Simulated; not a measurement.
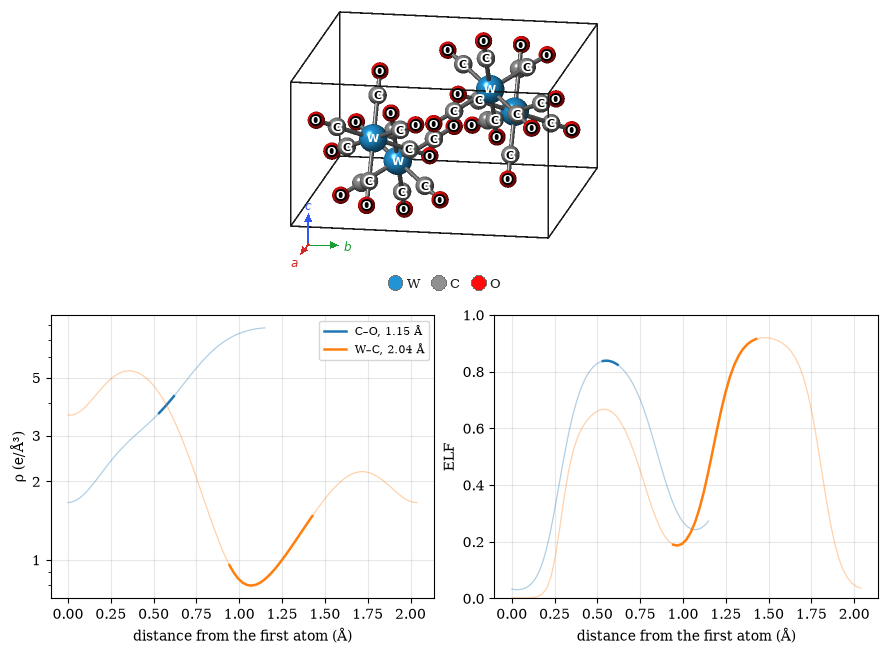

The picture shows: WC$_{6}$O$_{6}$. Valence electron density and electron localisation function along straight lines between neighbouring atoms. Thin, pale parts lie inside the atomic spheres. The structure is drawn too.

Space group Pnma; a structure from a database of computed crystals, not necessarily the ambient phase.

Computed with DFT PBEsol, scalar-relativistic, plane waves, PAW.

In a PAW calculation such maps are meaningful between the atoms, not at the nuclei.

### What can be read from the curves?

C–O (1.15 Å): the density is about 3.9 e/Å³ at the midpoint; the ELF peaks at about 0.85 between the atoms (inside overlapping PAW spheres, so only a guide) (a multiple bond).
W–C (2.04 Å): the density is about 0.82 e/Å³ at the midpoint; the ELF peaks at about 0.90 in the valence shell of C, 0.6 Å from its nucleus, and is about 0.20 at the midpoint.

Run time: the PBEsol cell relaxation behind this (52 atoms in its input) took 6.2 min (wall time) on 8 threads of Intel Xeon 6975P-C (Granite Rapids), with a peak memory of 8.1 GiB. The host was shared with other jobs. The program was a development build.
